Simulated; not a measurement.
# MoS2 (P-3m1): phonons up a ladder of methods, part 2 of 3

Aim: how much do the phonons of MoS2 (P-3m1) hang on the functional and the potentials, and what does each cost?

DFT PBEsol, scalar-relativistic, plane waves, PAW; PAW set soft_1 (the session's first sound run).

So far: Starting point; Relaxation.

### Step 3. Relaxation

The relaxation is repeated from its end on the same settings, as a check that it has come to rest.

input.yaml

```yaml
crystal:
  lattice:
    - [3.1407922973, 0.0, 0.0]
    - [-1.5703961486, 2.7200059175, 0.0]
    - [0.0, 0.0, 6.1235052473]
  atoms:
    - { symbol: Mo, position: [0.0, 0.0, 0.5] }
    - { symbol: S, position: [0.3333333333, 0.6666666667, 0.240969094] }
    - { symbol: S, position: [0.6666666667, 0.3333333333, 0.759030906] }
kpoints:
  mp_grid: { grid: [15, 15, 8] }
hamiltonian:
  xc: pbesol
  pseudopotentials: { kind: paw, paw: { folder: soft_1 }, xc_functional: pbe }
scf:
  occupations: { method: gaussian, width: 0.1 }
output:
  forces: true
  stress: true
  eigenvalues: true
  write_density: true
  write_potential: true
  elf: true
  volumetric_format: npy
relax:
  adjacent_minimum: "off"
  f_tol: 0.005
  max_steps: 80
  cell: { stress_tol: 0.05 }
```

Launch:

```sh
$ dft run input.yaml --threads 8 --pin off --max-ram 16384MiB --backend cpu --events-out ev --progress --plain --runs-dir out
```

Numbers of over 12 decimals in the logs are rounded to 6 here.

Output:

```text
[...]
Crystal: 3 atoms, lattice volume = 52.313 Å³
Basis set: ecut = 420 eV, 1005 PW (Γ), exchange–correlation on 48×48×90 points (8 copies of the dense FFT grid, shifted against one another)
Bands: 17, of which v1, the nominal top of the filled ones, is band 13 counted from 1 (12 counted from 0)
Symmetry: 12 space group operations
[...]
k-points: 192 of 1800
[...]
--- Relaxed structure (1 steps of the walk, 1 accepted, 1 SCFs on fresh bases) ---
[...]
cell:  # Å, volume = 52.3129 Å³
    - [3.140792297316, -2.886753178675737e-11, 0.0]
    - [-1.570396148633, 2.720006, 0.0]
    - [0.0, 0.0, 6.1235052473]
  atoms:
    - { symbol: Mo, position: [0.0, 0.0, 0.500000] }
    - { symbol: S, position: [0.333333, 0.666667, 0.240969] }
    - { symbol: S, position: [0.666667, 0.333333, 0.759031] }
[key lines of the parts left out:]
SCF converged after 7 iterations
Free energy (F): -6669.372089 eV
Fermi energy:    11.422105 eV
P = ⅓ Tr σ = 0.0263 GPa (0.263 kbar)
```

Elapsed: 3.6 s, on 8 threads of Arm Neoverse V1, shared host; peak memory 0.49 GiB.

Little changed from the start: no atom moved by 0.005 Å and no cell edge by 0.1 %.

In this step the volume went from 17.44 to 17.44 Å³/atom.

### Step 4. Tight relaxation

Phonons need a cell at rest on their own settings, so the relaxation is repeated with tight tolerances on forces and stress on the k mesh and occupations of the first response run.

input.yaml, the sections that differ from step 3:

```yaml
scf:
  occupations: { method: methfessel_paxton, width: 0.2 }
output:
  forces: true
  stress: true
  eigenvalues: true
relax:
  adjacent_minimum: "off"
  f_tol: 0.001
  max_steps: 60
  cell: { stress_tol: 0.01 }
# crystal, kpoints, hamiltonian: as in step 3
```

Output:

```text
[...]
Crystal: 3 atoms, lattice volume = 52.313 Å³
Basis set: ecut = 420 eV, 1005 PW (Γ), exchange–correlation on 48×48×90 points (8 copies of the dense FFT grid, shifted against one another)
Bands: 17, of which v1, the nominal top of the filled ones, is band 13 counted from 1 (12 counted from 0)
Symmetry: 12 space group operations
[...]
k-points: 192 of 1800
[...]
--- Relaxed structure (5 steps of the walk, 5 accepted, 2 SCFs on fresh bases) ---
[...]
cell:  # Å, volume = 52.2783 Å³
    - [3.140948, -2.8868959599046093e-11, -1.240110279081835e-19]
    - [-1.570474, 2.720140, 0]
    - [-2.417804516291023e-19, 0, 6.118847]
  atoms:
    - { symbol: Mo, position: [0, 0, 0.5] }
    - { symbol: S, position: [0.333333, 0.666667, 0.240778] }
    - { symbol: S, position: [0.666667, 0.333333, 0.759222] }
[key lines of the parts left out:]
SCF converged after 8 iterations
Free energy (F): -6669.368525 eV
Fermi energy:    11.436636 eV
P = ⅓ Tr σ = 0.0013 GPa (0.013 kbar)
```

It took 11 s on 8 threads; peak memory 0.5 GiB; 76 s of CPU time.

Little changed from the start: no atom moved by 0.005 Å and no cell edge by 0.1 %.

Numbers from this step:

| Quantity | Value |
| --- | --- |
| pressure | 0.001336 GPa |
| volume per atom | 17.43 Å³ |

The largest force component left is 0.24 meV/Å and the pressure is 0.001 GPa, within the tolerances set. The cell now holds 17.43 Å³/atom.

### Step 5. Phonons at this level, cutoff 420 eV, level PBEsol, PAW; PAW set soft 1

Phonons at the base level, against which the other rungs are read.

input.yaml, the sections that differ from step 4:

```yaml
crystal:
  lattice:
    - [3.1409476433, 0.0, 0.0]
    - [-1.5704738216, 2.7201404511, 0.0]
    - [0.0, 0.0, 6.1188468446]
  atoms:
    - { symbol: Mo, position: [0.0, 0.0, 0.5] }
    - { symbol: S, position: [0.3333333333, 0.6666666667, 0.240778117] }
    - { symbol: S, position: [0.6666666667, 0.3333333333, 0.759221883] }
output:
  eigenvalues: true
phonons:
  method: dfpt
# kpoints, hamiltonian, scf: as in step 4
# relax: removed
```

Output:

```text
[...]
Crystal: 3 atoms, lattice volume = 52.278 Å³
Basis set: ecut = 420 eV, 1005 PW (Γ), exchange–correlation on 48×48×90 points (8 copies of the dense FFT grid, shifted against one another)
Bands: 17, of which v1, the nominal top of the filled ones, is band 13 counted from 1 (12 counted from 0)
Symmetry: 12 space group operations
k-points: 488 of 1800 (irreducible under 2 space group operations, time reversal used)
[...]
SCF iter   1: F=—  HF=-6670.147918 eV  |F-HF|=—  |Δ(HF+E_count)|=         —  Δρ=5.93e-2  dr2=2.33e0  ethr=3.10e-3  ⟨swp⟩=5.9  Hψ=47685  notcnv=0
[...]
SCF iter  12: F=-6669.368525 eV  HF=-6669.368525 eV  |F-HF|=1.82e-12  |Δ(HF+E_count)|=  1.27e-11  S|Δr|=    0.00e0  Δρ=2.50e-8  dr2=3.15e-13  ethr=1.00e-12  ⟨swp⟩=7.0  Hψ=40153  notcnv=0
SCF 1 converged in 12 iterations: F = -6669.368525 eV  dr2 = 3.15e-13
[...]
DFPT response loops at Γ: preconditioner auto → Kerker (q_TF=auto, 2.428 Å⁻¹) (partly filled bands, converged f_vac=0.008); β = 1.00, the filter's whole step (`scf.mixing.beta` (0.50) is not read by the response loops under this deck's `scf.mixing.preconditioner`; to damp them name `kerker` or `kerker_dos`, under which they read `scf.mixing.beta`, and type it under 1.00, their step now; both keys bind the ground state too); Broyden in place of MSR1
SCF converged after 12 iterations
[...]
Free energy (F): -6669.368525 eV
[...]
Internal energy: -6669.370631 eV  (E = F + TS)
E sigma→0 (E₀):  -6669.369052 eV
Entropy (-TS):   0.002106 eV (0.702 meV/atom)
Fermi energy:    11.436636 eV
[...]
--- Band table (eV; the first three rows and the last of 488) ---
  k-point 0: bands = [... 9 lower, 9.6797, 9.8323, 10.5305, 10.5305, 11.3836, 11.3836, 14.5915, 14.5915]
  k-point 1: bands = [... 9 lower, 9.0226, 10.3830, 10.5288, 10.5288, 11.3647, 11.3647, 14.6302, 14.6302]
  k-point 2: bands = [... 9 lower, 8.2607, 10.5250, 10.5250, 10.8478, 11.3202, 11.3202, 14.7239, 14.7239]
  k-point 487: bands = [... 9 lower, 7.1149, 7.4256, 8.5666, 10.9661, 12.0315, 13.1997, 13.5272, 15.5315]
--- Phonons (Γ-DFPT): 4 representative perturbations + reference, on 488 of 1800 k-points (Σ response iterations 12) ---
  k mesh reduced under 2 symmetry operations, with k and −k counted as one. Each operation leaves every solved perturbation unchanged. A smaller set is not used because it would not reduce the number of displacements times k-points to solve
  ASR residual: 3.098e-5 → 0.000e0 eV/Å²; symmetrization residual: 5.993e-6 eV/Å²
  ASR residual per site (eV/Å²): 3.10e-5 4.16e-6 4.16e-6
  Γ frequencies (cm⁻¹): 0.00 0.00 0.00 221.70 221.70 266.10 266.10 372.88 398.29
  non-analytic LO–TO correction: not included (Born effective charges unavailable; polar crystals: no LO–TO splitting at Γ)
```

Wall time 28 s (8 threads); peak memory 1.4 GiB.

The column dr2 measures how far the density is from self-consistency, as an energy; F and HF (Harris–Foulkes) agree once it is small.

Numbers from this step:

```
sum-rule residual before enforcement                    : 3.10e-5 eV/Å²
point group                                             : -3m
highest optical mode at the zone centre (no LO-TO term) : 398.3 cm⁻¹
lowest optical zone-centre mode                         : 221.7 cm⁻¹
```

Patterns of degenerate modes are one choice out of their space. The modes at Γ (shares of kinetic energy by element, %):

| mode | frequency (cm⁻¹) | symmetry | Mo % | S % |
| --- | --- | --- | --- | --- |
| 1 | 0.0 | acoustic | 60 | 40 |
| 2 | 0.0 | acoustic | 60 | 40 |
| 3 | 0.0 | acoustic | 60 | 40 |
| 4 | 221.7 | Eu | 40 | 60 |
| 5 | 221.7 | Eu | 40 | 60 |
| 6 | 266.1 | Eg | 0 | 100 |
| 7 | 266.1 | Eg | 0 | 100 |
| 8 | 372.9 | A1g | 0 | 100 |
| 9 | 398.3 | A2u | 40 | 60 |

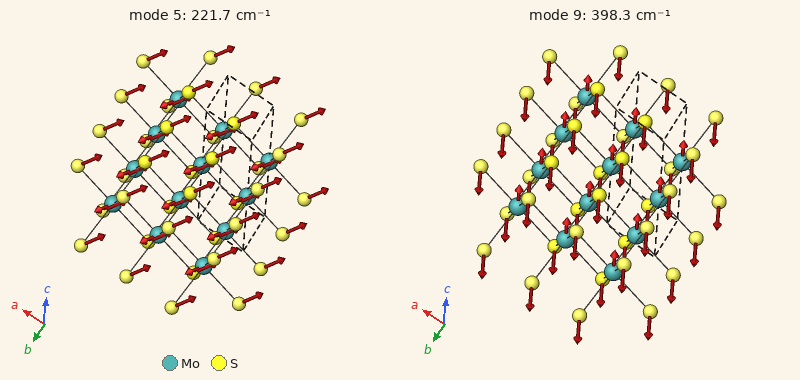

Displacement patterns of modes 5 and 9 at Γ; arrows are exaggerated. 2×3×1 cells are drawn. Some periodic images of atoms are drawn too.

Acoustic zeros apart, the lowest mode solved is real, 222 cm⁻¹.

### Step 6. Relaxation at the next level, cutoff 420 eV, level LDA, PAW; PAW set soft 1

LDA is the simplest rung. It overbinds, so a smaller cell is to be expected. The cell is relaxed at this level first, starting from the base cell; the level goes from PBEsol, PAW; PAW set soft_1 to LDA, PAW; PAW set soft_1.

This step: DFT LDA, scalar-relativistic, plane waves, PAW; PAW set soft_1.

input.yaml, as its differences from that of step 5:

```diff
@@ -12,3 +12,3 @@
 hamiltonian:
-  xc: pbesol
+  xc: lda
   pseudopotentials: { kind: paw, paw: { folder: soft_1 }, xc_functional: pbe }
@@ -17,4 +17,9 @@
 output:
+  forces: true
+  stress: true
   eigenvalues: true
-phonons:
-  method: dfpt
+relax:
+  adjacent_minimum: "off"
+  f_tol: 0.001
+  max_steps: 60
+  cell: { stress_tol: 0.01 }
```

Output:

```text
[...]
Crystal: 3 atoms, lattice volume = 52.278 Å³
Basis set: ecut = 420 eV, 1005 PW (Γ)
Bands: 17, of which v1, the nominal top of the filled ones, is band 13 counted from 1 (12 counted from 0)
Symmetry: 12 space group operations
[...]
k-points: 192 of 1800
[...]
--- Relaxed structure (10 steps of the walk, 9 accepted, 2 SCFs on fresh bases) ---
[...]
cell:  # Å, volume = 49.3533 Å³
    - [3.142965, -2.888611867394827e-11, 0]
    - [-1.571483, 2.721888, 0]
    - [0, 0, 5.769080]
  atoms:
    - { symbol: Mo, position: [0, 0, 0.5] }
    - { symbol: S, position: [0.333333, 0.666667, 0.228604] }
    - { symbol: S, position: [0.666667, 0.333333, 0.771396] }
[key lines of the parts left out:]
SCF converged after 8 iterations
Free energy (F): -6584.094479 eV
Fermi energy:    12.288046 eV
P = ⅓ Tr σ = -0.0003 GPa (-0.003 kbar)
```

The job ended after 16 s (8 threads; peak memory 0.51 GiB; 1.9 min of CPU time).

Relaxation path:

| step | energy less that of the first step (eV) | largest force component (eV/Å) | pressure (GPa) | volume (Å³) |
| --- | --- | --- | --- | --- |
| 1 | 0.0000 | 0.1668 | -2.78 | 52.28 |
| 2 | -0.0091 | 0.0590 | 1.47 | 49.00 |
| 3 | -0.0159 | 0.0234 | -0.11 | 50.18 |
| 4 | -0.0177 | 0.0136 | -0.11 | 49.96 |
| 5 | -0.0197 | 0.0116 | 0.14 | 49.21 |
| 6 | -0.0197 | 0.0005 | -0.01 | 49.40 |
| 7 | -0.0198 | 0.0001 | 0.00 | 49.37 |
| 8* | -0.0192 | 0.0000 | -0.01 | 49.37 |
| 9 | -0.0192 | 0.0073 | -0.05 | 49.36 |
| 10 | -0.0192 | 0.0001 | 0.00 | 49.36 |
| 11 | -0.0192 | 0.0000 | 0.00 | 49.35 |
| 12* | -0.0192 | 0.0000 | 0.00 | 49.35 |

Relaxation steps marked * repeat the geometry before them on a plane-wave basis chosen anew for their cell, so energy and pressure can jump there. Relaxation step 9 was tried and not accepted.

The run keeps the 12 symmetry operations that it works with, so distortions that break them were not tested.

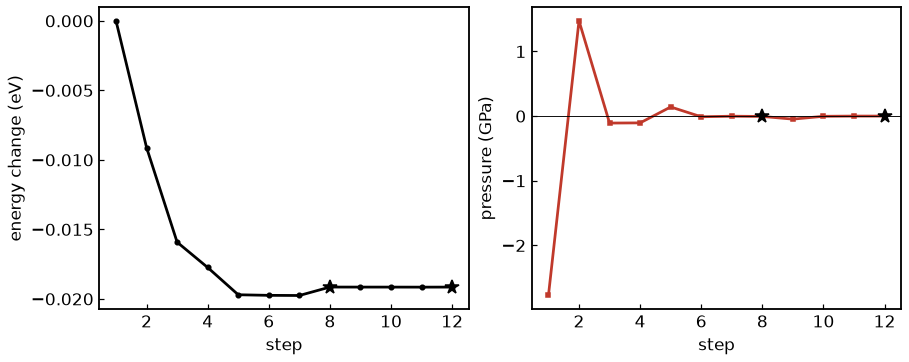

Energy and pressure along the relaxation. Stars mark steps on a basis chosen anew.

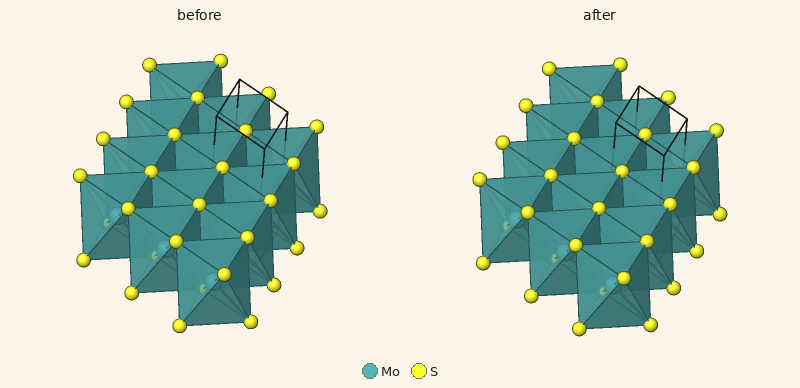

The structure before and after the relaxation, drawn at the same scale.

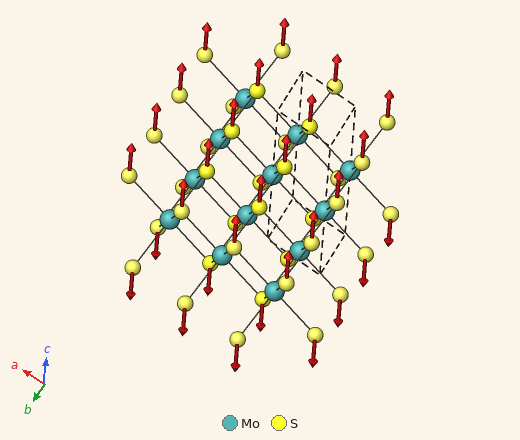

Displacements in the relaxation, exaggerated, measured against the changing cell; the longest in the cell stands for 0.07 Å. 2×3×1 cells are drawn. Some periodic images of atoms are drawn too.

| conventional cell, symmetrised | before | after | change |
| --- | --- | --- | --- |
| a (Å) | 3.141 | 3.143 | +0.1 % |
| b (Å) | 3.141 | 3.143 | +0.1 % |
| c (Å) | 6.119 | 5.769 | -5.7 % |
| volume (Å³/atom) | 17.43 | 16.45 | -5.6 % |

The atoms that moved most (Å, as changes of fractional coordinates times the final cell):

| atom | dx | dy | dz | length |
| --- | --- | --- | --- | --- |
| S2 | 0.000 | 0.000 | -0.070 | 0.070 |
| S3 | 0.000 | 0.000 | 0.070 | 0.070 |

The relaxed structure:

```
Mo S
1.0
     3.14297    0.00000    0.00000
    -1.57148    2.72189    0.00000
     0.00000    0.00000    5.76908
Mo S
1 2
Direct
  0.00000 0.00000 0.50000
  0.33333 0.66667 0.22860
  0.66667 0.33333 0.77140
```

This step gave:

```yaml
pressure: -2.57e-4 GPa
volume_per_atom: 16.45 Å³
```

The volume is 16.45 Å³/atom, -5.6 % against the base level.

The cell shrank by 5.6 % in volume. First to last step the energy falls by 0.019 eV, across changes of basis; the largest move, 0.07 Å, is that of S2 and 1 other atom alike.

### Step 7. Phonons at this level, cutoff 420 eV, level LDA, PAW; PAW set soft 1

Phonons at this level's own cell.

input.yaml, the sections that differ from step 6:

```yaml
crystal:
  lattice:
    - [3.1429654521, 0.0, 0.0]
    - [-1.571482726, 2.7218879247, 0.0]
    - [0.0, 0.0, 5.7690804547]
  atoms:
    - { symbol: Mo, position: [0.0, 0.0, 0.5] }
    - { symbol: S, position: [0.3333333333, 0.6666666667, 0.2286036968] }
    - { symbol: S, position: [0.6666666667, 0.3333333333, 0.7713963032] }
output:
  eigenvalues: true
phonons:
  method: dfpt
# kpoints, hamiltonian, scf: as in step 6
# relax: removed
```

Output:

```text
[...]
Crystal: 3 atoms, lattice volume = 49.353 Å³
Basis set: ecut = 420 eV, 931 PW (Γ), exchange–correlation on 48×48×80 points (8 copies of the dense FFT grid, shifted against one another)
Bands: 17, of which v1, the nominal top of the filled ones, is band 13 counted from 1 (12 counted from 0)
Symmetry: 12 space group operations
k-points: 488 of 1800 (irreducible under 2 space group operations, time reversal used)
[...]
k-point 2: bands = [... 9 lower, 9.1859, 11.3261, 11.3261, 12.0739, 12.0739, 12.0814, 15.5842, 15.5842]
  k-point 487: bands = [... 9 lower, 7.8793, 8.2203, 9.4171, 11.7881, 13.0994, 14.0047, 14.4441, 16.3905]
[...]
ASR residual: 3.816e-5 → 0.000e0 eV/Å²; symmetrization residual: 8.800e-6 eV/Å²
  ASR residual per site (eV/Å²): 3.82e-5 3.87e-6 3.87e-6
  Γ frequencies (cm⁻¹): 0.00 0.00 0.00 221.22 221.22 272.32 272.32 382.38 400.61
[...]
[key lines of the parts left out:]
SCF converged after 11 iterations
Free energy (F): -6584.094480 eV
Fermi energy:    12.288046 eV
```

Wall time 25 s (8 threads); peak memory 1.3 GiB.

Patterns of degenerate modes are one choice out of their space. The modes at Γ (shares of kinetic energy by element, %):

| mode | frequency (cm⁻¹) | symmetry | Mo % | S % |
| --- | --- | --- | --- | --- |
| 1 | 0.0 | acoustic | 60 | 40 |
| 2 | 0.0 | acoustic | 60 | 40 |
| 3 | 0.0 | acoustic | 60 | 40 |
| 4 | 221.2 | Eu | 40 | 60 |
| 5 | 221.2 | Eu | 40 | 60 |
| 6 | 272.3 | Eg | 0 | 100 |
| 7 | 272.3 | Eg | 0 | 100 |
| 8 | 382.4 | A1g | 0 | 100 |
| 9 | 400.6 | A2u | 40 | 60 |

The highest optical mode at the zone centre (no LO-TO term) is 400.6 cm⁻¹, +2.3 cm⁻¹ against the base run, at a volume -5.6 % from the base. Acoustic zeros apart, the lowest mode solved is real, 221 cm⁻¹.

### Step 8. Relaxation at the next level, cutoff 500 eV, level r2SCAN, PAW; PAW set soft 1

The meta-GGA r2SCAN uses the kinetic energy density and often gives cells nearer experiment than a GGA. The cell is relaxed at this level first, starting from the base cell; the level goes from PBEsol, PAW; PAW set soft_1 to r2SCAN, PAW; PAW set soft_1, with a cutoff of 500 eV.

This step: DFT r2SCAN, scalar-relativistic, plane waves, PAW; PAW set soft_1.

input.yaml

```yaml
crystal:
  lattice:
    - [3.1409476433, 0.0, 0.0]
    - [-1.5704738216, 2.7201404511, 0.0]
    - [0.0, 0.0, 6.1188468446]
  atoms:
    - { symbol: Mo, position: [0.0, 0.0, 0.5] }
    - { symbol: S, position: [0.3333333333, 0.6666666667, 0.240778117] }
    - { symbol: S, position: [0.6666666667, 0.3333333333, 0.759221883] }
kpoints:
  mp_grid: { grid: [15, 15, 8] }
hamiltonian:
  xc: r2scan
  pseudopotentials: { kind: paw, paw: { folder: soft_1 } }
scf:
  occupations: { method: methfessel_paxton, width: 0.2 }
output:
  forces: true
  stress: true
  eigenvalues: true
relax:
  adjacent_minimum: "off"
  f_tol: 0.001
  max_steps: 60
  cell: { stress_tol: 0.01 }
```

Output:

```text
[...]
Crystal: 3 atoms, lattice volume = 52.278 Å³
Basis set: ecut = 500 eV, 1319 PW (Γ), exchange–correlation on 96×96×180 points (64 copies of the dense FFT grid, shifted against one another)
Bands: 17, of which v1, the nominal top of the filled ones, is band 13 counted from 1 (12 counted from 0)
Symmetry: 12 space group operations
[...]
k-points: 192 of 1800
[...]
--- Relaxed structure (7 steps of the walk, 7 accepted, 1 SCFs on fresh bases) ---
[...]
cell:  # Å, volume = 56.3534 Å³
    - [3.227801, -2.96658165264675e-11, 0]
    - [-1.613901, 2.795358, 0]
    - [0, 0, 6.245622]
  atoms:
    - { symbol: Mo, position: [0, 0, 0.500000] }
    - { symbol: S, position: [0.333333, 0.666667, 0.252481] }
    - { symbol: S, position: [0.666667, 0.333333, 0.747519] }
[key lines of the parts left out:]
SCF converged after 7 iterations
Free energy (F): -6781.299229 eV
Fermi energy:    10.231415 eV
P = ⅓ Tr σ = 0.0040 GPa (0.040 kbar)
```

It took 22 s on 8 threads; peak memory 0.66 GiB; 2.8 min of CPU time.

[end of part 2 of 3]

[Logs are printed without paths, hosts, clocks, repeated set-up lines and the standing remarks that a program may print on its own settings, such as how far it seeks lower states.]

[Hosts, paths, dates, database ids (printed as entryN), source tags and the programs' standing remarks are cut or masked in the printed files.]
